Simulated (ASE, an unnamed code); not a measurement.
**What do other settings change for ThI4 (P2_1/c) (80 atoms)?**

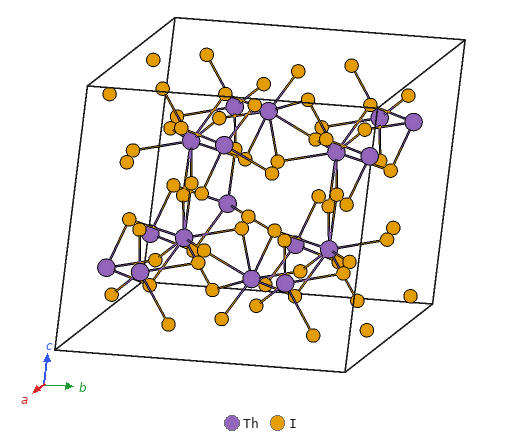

The cell (thorium purple, iodine orange). Bonds to atoms that aren't drawn are left out. Some periodic images of atoms are drawn too.

The cell holds 80 atoms: 16 Th and 64 I. Cell: a = 15.532 Å, b = 16.136 Å, c = 14.283 Å, α = 90.0°, β = 113.8°, γ = 90.0°. It derives from ThI4 (P2_1/c), repeated 2×2×1. ThI4, space group P2_1/c, structure from the Crystallography Open Database, 2 x 2 x 1 conventional cells; every coordinate displaced by a Gaussian of 0.01 Å.

Geometry: as built.

Reference run: Kohn-Sham DFT, PBE, norm-conserving pseudopotentials, plane waves (unnamed code), cutoff 952.399 eV, Γ point, fixed occupations.

- r.m.s. force component: 0.07308 eV/Å
- pressure: 1.461 GPa
- gap (highest filled to lowest empty level): 1.836 eV
- SCF cycles: 17
- time: 3.5 min on 8 threads of Arm Neoverse V2, shared host

Variants, in no order:
A. cutoff 761 eV
B. cutoff 1190 eV
C. dispersion D3(BJ)

Q: Order the variants from the smallest to the largest r.m.s. change of the forces.

B, A, C.

```csv
variant,"Δ force, r.m.s. (meV/Å)",share of r.m.s. force (%)
B. cutoff 1190 eV,0.183,0.251
A. cutoff 761 eV,1.23,1.68
C. dispersion D3(BJ),8.73,11.9
```

[Logs are printed without paths, hosts, clocks, repeated set-up lines and the standing remarks that a program may print on its own settings, such as how far it seeks lower states.]

[Hosts, paths, dates, database ids (printed as entryN), source tags and the programs' standing remarks are cut or masked in the printed files.]
